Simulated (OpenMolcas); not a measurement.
## Multiconfigurational calculation for V²⁺

V²⁺, among 4 point charges of −1 e at 1.98 Å, tetrahedron (Td), whose field is part of the energies. Computed at this level: state-averaged CASSCF, active space 3 electrons in the shell 3d, basis ANO-RCC-VDZP, DKH2 scalar Hamiltonian, spin-orbit coupling by RASSI with atomic mean-field integrals (OpenMolcas).

The input:
```
&GATEWAY
Coord
1

V 0.0 0.0 0.0
Basis=ANO-RCC-VDZP
Group=NoSym
NoMove
AngMom=0.0 0.0 0.0
AMFI
XField
4 Angstrom 0
1.143154 1.143154 1.143154 -1.000000
1.143154 -1.143154 -1.143154 -1.000000
-1.143154 1.143154 -1.143154 -1.000000
-1.143154 -1.143154 1.143154 -1.000000
&SEWARD
&RASSCF
FileOrb=start.orb
Symmetry=1
Spin=4
nActEl=3 0 0
Inactive=9
Ras2=5
CIRoot=10 10 1
SDav=10
CIMx=300
Iter=120 100
PrWF=0.3
OrbListing=Nothing
MaxOrb=0
>>> COPY $Project.JobIph JOB001
&RASSCF
FileOrb=start.orb
Symmetry=1
Spin=2
nActEl=3 0 0
Inactive=9
Ras2=5
CIRoot=40 40 1
SDav=40
CIMx=300
Iter=120 100
PrWF=0.3
OrbListing=Nothing
MaxOrb=0
>>> COPY $Project.JobIph JOB002
&RASSI
NrOfJobIphs=2 10 40
1 2 3 4 5 6 7 8 9 10
1 2 3 4 5 6 7 8 9 10 11 12 13 14 15 16 17 18 19 20 21 22 23 24 25 26 27
28 29 30 31 32 33 34 35 36 37 38 39 40
IphNames
JOB001
JOB002
EJob
SpinOrbit
DIPRint=1.0
SOCoupling=1000.0
Subsets=2
Property=9
'ANGMOM' 1 'ANGMOM' 2 'ANGMOM' 3 'MLTPL  1' 1 'MLTPL  1' 2 'MLTPL  1' 3
'AMFI' 1 'AMFI' 2 'AMFI' 3
SOProperty=3
'ANGMOM' 1 'ANGMOM' 2 'ANGMOM' 3
```

The file start.orb holds starting orbitals from an earlier step. A driver script formed the levels outside the program, from RASSI's spin-orbit matrix and the active-space energies, averaged over the components of each term or state.

Run as:
```bash
OMP_NUM_THREADS=1 MOLCAS_MEM=1689 MOLCAS_PROJECT=a pymolcas a.inp > a.log  # once for each step of the input, in one work folder
```

Log (extracts):
```
--- SEWARD ---
Basis set label: V.ANO-RCC...5S4P2D1F.

      Electronic valence basis set:
      ------------------
      Associated Effective Charge  23.000000 au
      Associated Actual Charge     23.000000 au
      Nuclear Model: Point charge

      Shell  nPrim  nBasis  Cartesian Spherical Contaminant
         s      21       5        X
         p      15       4        X
         d      10       2                 X
         f       6       1                 X
                  Relativistic Douglas-Kroll-Hess integrals:
                    - DKH order of Hamiltonian: 2
                    - DKH order of Properties : 0
                  Atomic mean-field integrals
--- RASSCF ---
Wave function specifications:
      -----------------------------

      Number of closed shell electrons          18
      Number of electrons in active shells       3
      Max number of holes in RAS1 space          0
      Max nr of electrons in RAS3 space          0
      Number of inactive orbitals                9
      Number of active orbitals                  5
      Number of secondary orbitals              20
      Spin quantum number                      1.5
      State symmetry                             1
Orbital specifications:
      -----------------------

      Symmetry species                           1
                                                 a
      Frozen orbitals                            0
      Inactive orbitals                          9
      Active orbitals                            5
      RAS1 orbitals                              0
      RAS2 orbitals                              5
      RAS3 orbitals                              0
      Secondary orbitals                        20
      Deleted orbitals                           0
      Number of basis functions                 34
      Number of CSFs                            10
      Number of root(s) required                10
      Iter CI   SX   CI       RASSCF       Energy    max ROT     max BLB   max BLB  Level Ln srch  Step   QN
          iter iter root      energy       change     param      element    value   shift minimum  type update
 Nr of preliminary CI iterations:   1
        1   1    7    0  -949.49453631    0.00E+00  -1.04E-01*   7  20 1 -1.22E-01*  0.43   0.00    SX    NO
        2   1    7    0  -949.53771811   -4.32E-02*  2.30E-02    9  22 1  7.77E-02*  0.55   0.00    SX    NO
        3   1    6    0  -949.54116416   -3.45E-03* -9.50E-03    3  20 1  6.11E-03*  0.53   0.00    SX    NO
        4   1    6    0  -949.54154782   -3.84E-04*  5.01E-03    8  21 1  4.75E-03*  0.53   0.00    SX    NO
        5   1    5    0  -949.54161311   -6.53E-05*  3.45E-03   11  17 1  1.00E-03*  0.53   1.70    LS   YES
        6   1    6    0  -949.54162638   -1.33E-05* -1.13E-03    8  21 1 -2.64E-03*  0.53   1.01    QN   YES
        7   1    5    0  -949.54163119   -4.81E-06*  2.89E-04    9  22 1 -2.33E-04*  0.53   1.02    QN   YES
        8   1    4    0  -949.54163156   -3.68E-07*  1.69E-04   13  26 1 -8.48E-05   0.53   1.59    LS   YES
        9   1    4    0  -949.54163162   -5.83E-08* -1.24E-05    8  21 1  4.76E-05   0.53   1.00    QN   YES
       10   1    4    0  -949.54163162   -2.89E-09   3.83E-06    7  17 1  9.03E-06   0.53   1.25    QN   YES
      Convergence after 10 iterations
       11   1    4    0  -949.54163162   -2.18E-10   3.83E-06    8  13 1 -1.46E-06   0.53   1.25    QN   YES
      Natural orbitals and occupation numbers for root  1
      sym 1:   0.082430   0.082430   0.917570   0.917570   1.000000
      Natural orbitals and occupation numbers for root  2
      sym 1:   0.130740   0.869260   0.130740   0.869260   1.000000
      Natural orbitals and occupation numbers for root  3
      sym 1:   0.906692   0.093308   1.000000   0.093308   0.906692
::    RASSCF root number  1 Total energy:   -949.56599839
::    RASSCF root number  2 Total energy:   -949.56599839
::    RASSCF root number  3 Total energy:   -949.56599839
::    RASSCF root number  4 Total energy:   -949.55957168
::    RASSCF root number  5 Total energy:   -949.55957168
::    RASSCF root number  6 Total energy:   -949.55957168
::    RASSCF root number  7 Total energy:   -949.55175726
::    RASSCF root number  8 Total energy:   -949.49594958
::    RASSCF root number  9 Total energy:   -949.49594958
::    RASSCF root number 10 Total energy:   -949.49594958
--- RASSCF ---
Wave function specifications:
      -----------------------------

      Number of closed shell electrons          18
      Number of electrons in active shells       3
      Max number of holes in RAS1 space          0
      Max nr of electrons in RAS3 space          0
      Number of inactive orbitals                9
      Number of active orbitals                  5
      Number of secondary orbitals              20
      Spin quantum number                      0.5
      State symmetry                             1
Orbital specifications:
      -----------------------

      Symmetry species                           1
                                                 a
      Frozen orbitals                            0
      Inactive orbitals                          9
      Active orbitals                            5
      RAS1 orbitals                              0
      RAS2 orbitals                              5
      RAS3 orbitals                              0
      Secondary orbitals                        20
      Deleted orbitals                           0
      Number of basis functions                 34
      Number of CSFs                            40
      Number of root(s) required                40
      Iter CI   SX   CI       RASSCF       Energy    max ROT     max BLB   max BLB  Level Ln srch  Step   QN
          iter iter root      energy       change     param      element    value   shift minimum  type update
 Nr of preliminary CI iterations:   1
        1   1    6    0  -949.44721605    0.00E+00  -1.60E-02   11  24 1 -1.13E-02*  0.53   0.00    SX    NO
        2   1    6    0  -949.44835319   -1.14E-03*  2.86E-03    7  20 1 -1.33E-02*  0.51   0.00    SX    NO
        3   1    5    0  -949.44848825   -1.35E-04*  1.94E-03    7  20 1 -2.04E-03*  0.51   0.00    SX    NO
        4   1    5    0  -949.44850970   -2.14E-05*  1.03E-03    7  20 1 -1.42E-03*  0.51   0.00    SX    NO
        5   1    5    0  -949.44851394   -4.24E-06*  8.83E-04    7  20 1 -4.10E-04*  0.51   1.86    LS   YES
        6   1    5    0  -949.44851509   -1.15E-06*  2.83E-04    7  20 1  4.50E-04*  0.51   1.00    QN   YES
        7   1    4    0  -949.44851528   -1.88E-07*  1.53E-04   12  25 1  3.82E-05   0.51   1.21    QN   YES
        8   1    4    0  -949.44851532   -3.75E-08*  2.80E-05    7  20 1 -1.54E-05   0.51   1.23    QN   YES
        9   1    3    0  -949.44851532   -1.80E-09  -9.07E-07    7  20 1 -2.63E-06   0.51   1.02    QN   YES
      Convergence after  9 iterations
       10   1    3    0  -949.44851532   -9.44E-12  -9.07E-07    7  17 1 -5.00E-07   0.51   1.02    QN   YES
      Natural orbitals and occupation numbers for root  1
      sym 1:   1.468216   0.276593   0.847254   0.192528   0.215408
      Natural orbitals and occupation numbers for root  2
      sym 1:   1.468216   0.179760   0.847254   0.263825   0.240945
      Natural orbitals and occupation numbers for root  3
      sym 1:   0.948060   0.413998   0.611852   0.592682   0.433408
::    RASSCF root number  1 Total energy:   -949.50015334
::    RASSCF root number  2 Total energy:   -949.50015334
::    RASSCF root number  3 Total energy:   -949.49766087
::    RASSCF root number  4 Total energy:   -949.49766087
::    RASSCF root number  5 Total energy:   -949.49766087
::    RASSCF root number  6 Total energy:   -949.49648082
::    RASSCF root number  7 Total energy:   -949.49648082
::    RASSCF root number  8 Total energy:   -949.49648082
::    RASSCF root number  9 Total energy:   -949.49414865
::    RASSCF root number 10 Total energy:   -949.47769003
::    RASSCF root number 11 Total energy:   -949.47769003
::    RASSCF root number 12 Total energy:   -949.47769003
::    RASSCF root number 13 Total energy:   -949.47512715
::    RASSCF root number 14 Total energy:   -949.47512715
::    RASSCF root number 15 Total energy:   -949.47512715
::    RASSCF root number 16 Total energy:   -949.47484493
::    RASSCF root number 17 Total energy:   -949.47484493
::    RASSCF root number 18 Total energy:   -949.47484493
::    RASSCF root number 19 Total energy:   -949.47303096
::    RASSCF root number 20 Total energy:   -949.47303096
::    RASSCF root number 21 Total energy:   -949.46865703
::    RASSCF root number 22 Total energy:   -949.46865703
::    RASSCF root number 23 Total energy:   -949.46865703
::    RASSCF root number 24 Total energy:   -949.46572794
::    RASSCF root number 25 Total energy:   -949.46572794
::    RASSCF root number 26 Total energy:   -949.46389989
::    RASSCF root number 27 Total energy:   -949.46389989
::    RASSCF root number 28 Total energy:   -949.46389989
::    RASSCF root number 29 Total energy:   -949.41146604
::    RASSCF root number 30 Total energy:   -949.41146604
--- RASSI ---
SPIN-FREE ENERGIES:
  (Shifted by EMIN (a.u.) =       -949.5659983853)

 SF State       Relative EMIN(au)   Rel lowest level(eV)    D:o, cm**(-1)      L_eff

     1             0.0000000000        0.0000000000              0.0000         3.0
     2             0.0000000000        0.0000000000              0.0000         3.0
     3             0.0000000000        0.0000000000              0.0000         3.0
     4             0.0064267074        0.1748796172           1410.4992         3.0
     5             0.0064267074        0.1748796172           1410.4992         3.0
     6             0.0064267074        0.1748796172           1410.4992         3.0
     7             0.0142411207        0.3875206371           3125.5647         3.0
    11             0.0658450412        1.7917348473          14451.3161         4.0
    12             0.0658450412        1.7917348473          14451.3161         4.0
    13             0.0683375196        1.8595586406          14998.3519         4.0
    14             0.0683375196        1.8595586406          14998.3519         4.0
    15             0.0683375196        1.8595586406          14998.3519         4.0
    16             0.0695175627        1.8916692487          15257.3414         4.1
    17             0.0695175627        1.8916692487          15257.3414         4.1
    18             0.0695175627        1.8916692487          15257.3414         4.1
    10             0.0700488092        1.9061252037          15373.9366         1.0
     8             0.0700488092        1.9061252037          15373.9366         1.0
     9             0.0700488092        1.9061252037          15373.9366         1.0
    19             0.0718497316        1.9551307971          15769.1933         4.0
    20             0.0883083530        2.4029927011          19381.4432         2.9
    21             0.0883083530        2.4029927011          19381.4432         2.9
    22             0.0883083530        2.4029927011          19381.4432         2.9
    23             0.0908712376        2.4727323439          19943.9314         4.9
    24             0.0908712376        2.4727323439          19943.9314         4.9
    25             0.0908712376        2.4727323439          19943.9314         4.9
    26             0.0911534574        2.4804119360          20005.8715         4.6
    27             0.0911534574        2.4804119360          20005.8715         4.6
    28             0.0911534574        2.4804119360          20005.8715         4.6
    29             0.0929674302        2.5297726503          20403.9925         4.8
    30             0.0929674302        2.5297726503          20403.9925         4.8
    31             0.0973413529        2.6487931524          21363.9576         4.0
    32             0.0973413529        2.6487931524          21363.9576         4.0
    33             0.0973413529        2.6487931524          21363.9576         4.0
    34             0.1002704461        2.7284978387          22006.8192         2.2
    35             0.1002704461        2.7284978387          22006.8192         2.2
    36             0.1020984907        2.7782414660          22408.0286         2.6
    37             0.1020984907        2.7782414660          22408.0286         2.6
    38             0.1020984907        2.7782414660          22408.0286         2.6
    39             0.1545323426        4.2050392609          33915.9289         3.0
    40             0.1545323426        4.2050392609          33915.9289         3.0
Eigenvalues of complex Hamiltonian:
   -----------------------------------
  (Shifted by EMIN (a.u.) =       -949.5659983853)

 SO State       Relative EMIN(au)   Rel lowest level(eV)    D:o, cm**(-1)     J-value

     1            -0.0008150136        0.0000000000              0.0000         2.0
     2            -0.0008150136        0.0000000000              0.0000         1.9
     3            -0.0008150136        0.0000000000              0.0000         2.0
     4            -0.0008150136        0.0000000000              0.0000         1.9
     5            -0.0006600238        0.0042174877             34.0163         2.2
     6            -0.0006600238        0.0042174877             34.0163         2.2
     7             0.0002894888        0.0300550408            242.4103         3.2
     8             0.0002894888        0.0300550408            242.4103         2.7
     9             0.0002894888        0.0300550408            242.4103         3.1
    10             0.0002894888        0.0300550408            242.4103         2.6
    11             0.0009706607        0.0485906722            391.9102         3.4
    12             0.0009706607        0.0485906722            391.9102         3.4
    13             0.0061054148        0.1883144513           1518.8585         2.6
    14             0.0061054148        0.1883144513           1518.8585         2.6
    15             0.0062209724        0.1914589335           1544.2204         2.6
    16             0.0062209724        0.1914589335           1544.2204         2.7
    17             0.0062209724        0.1914589335           1544.2204         2.6
    18             0.0062209724        0.1914589335           1544.2204         2.5
    19             0.0066577788        0.2033450396           1640.0884         3.0
    20             0.0066577788        0.2033450396           1640.0884         3.0
    21             0.0067925334        0.2070118987           1669.6636         3.4
    22             0.0067925334        0.2070118987           1669.6636         2.9
    23             0.0067925334        0.2070118987           1669.6636         3.5
    24             0.0067925334        0.2070118987           1669.6636         2.8
    25             0.0143623351        0.4129966984           3331.0430         2.7
    26             0.0143623351        0.4129966984           3331.0430         3.2
    27             0.0143623351        0.4129966984           3331.0430         3.2
    28             0.0143623351        0.4129966984           3331.0430         2.7
    29             0.0656935076        1.8097890581          14596.9332         3.2
    30             0.0656935076        1.8097890581          14596.9332         3.2
    31             0.0656935076        1.8097890581          14596.9332         3.0
    32             0.0656935076        1.8097890581          14596.9332         3.0
    33             0.0677364886        1.8653814033          15045.3157         2.8
    34             0.0677364886        1.8653814033          15045.3157         2.8
    35             0.0685925473        1.8886759486          15233.1988         3.3
    36             0.0685925473        1.8886759486          15233.1988         3.3
    37             0.0685925473        1.8886759486          15233.1988         3.6
    38             0.0685925473        1.8886759486          15233.1988         3.6
    39             0.0690938533        1.9023171788          15343.2228         3.1
    40             0.0690938533        1.9023171788          15343.2228         3.1
    41             0.0693147227        1.9083273407          15391.6980         0.5
Weights of the five most important spin-orbit-free states for each spin-orbit state.

 SO State  Total energy (au)           Spin-free states, spin, and weights
 -------------------------------------------------------------------------------------------------------
    1        -0.000815       3 1.5  0.4597    2 1.5  0.3572    1 1.5  0.1590    6 1.5  0.0126    4 1.5  0.0058
    2        -0.000815       1 1.5  0.4675    2 1.5  0.3133    3 1.5  0.1951    4 1.5  0.0102    5 1.5  0.0095
    3        -0.000815       3 1.5  0.4319    2 1.5  0.3730    1 1.5  0.1709    6 1.5  0.0115    5 1.5  0.0070
    4        -0.000815       1 1.5  0.5037    2 1.5  0.2577    3 1.5  0.2145    4 1.5  0.0105    5 1.5  0.0098
    5        -0.000660       1 1.5  0.3317    2 1.5  0.3317    3 1.5  0.3317    6 1.5  0.0016    5 1.5  0.0016
    6        -0.000660       3 1.5  0.3317    1 1.5  0.3317    2 1.5  0.3317    5 1.5  0.0016    6 1.5  0.0016
    7         0.000289       3 1.5  0.5720    1 1.5  0.2619    2 1.5  0.1495    4 1.5  0.0060    6 1.5  0.0057
    8         0.000289       2 1.5  0.5919    1 1.5  0.2507    3 1.5  0.1407    5 1.5  0.0061    6 1.5  0.0056
    9         0.000289       3 1.5  0.4930    1 1.5  0.4245    2 1.5  0.0659    4 1.5  0.0062    6 1.5  0.0053
   10         0.000289       2 1.5  0.5039    1 1.5  0.3740    3 1.5  0.1055    5 1.5  0.0063    6 1.5  0.0053
   11         0.000971       3 1.5  0.3311    2 1.5  0.3311    1 1.5  0.3311    6 1.5  0.0022    4 1.5  0.0022
   12         0.000971       3 1.5  0.3311    2 1.5  0.3311    1 1.5  0.3311    4 1.5  0.0022    5 1.5  0.0022
```

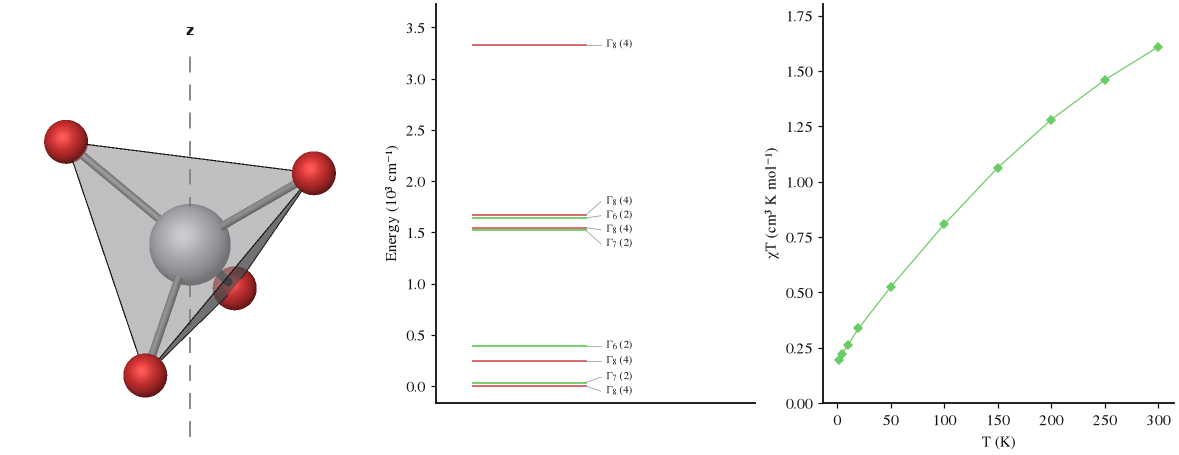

V²⁺ (3d³) among 4 point charges of −1 e at 1.98 Å, arranged as: tetrahedron (Td), with its levels and susceptibility. Labels give the representation in O, Td, D4 or D3 as the site allows (double group for half-integer spin) where it could be assigned and, in brackets, the degeneracy; spin-free states, where drawn, share the zero of the spin-orbit levels. Powder susceptibility by Van Vleck's formula. The ground level is Γ₈, 4-fold degenerate, 100 % from states of spin multiplicity 4. The next level lies at 34 cm⁻¹ (Γ₇). χT is 0.196 cm³ K mol⁻¹ at 2 K and 1.61 at 300 K, an effective moment of 3.59 μB.

Results in brief:

- outcome: converged
- energy of the lowest spin-free term: −949.56600 hartree
- energy of the lowest spin-orbit level: −949.56681 hartree
- largest spread among components of a term: 0.0 cm⁻¹
- hardware: 1 thread of Arm Neoverse V1, 112 GiB of memory available, shared host
- wall time: 11 s

Remarks:

Without dynamic correlation the splittings between terms come out too large, often by 20 to 50 %. To bear in mind: point charges lack covalency, field too small at true ligand charges.
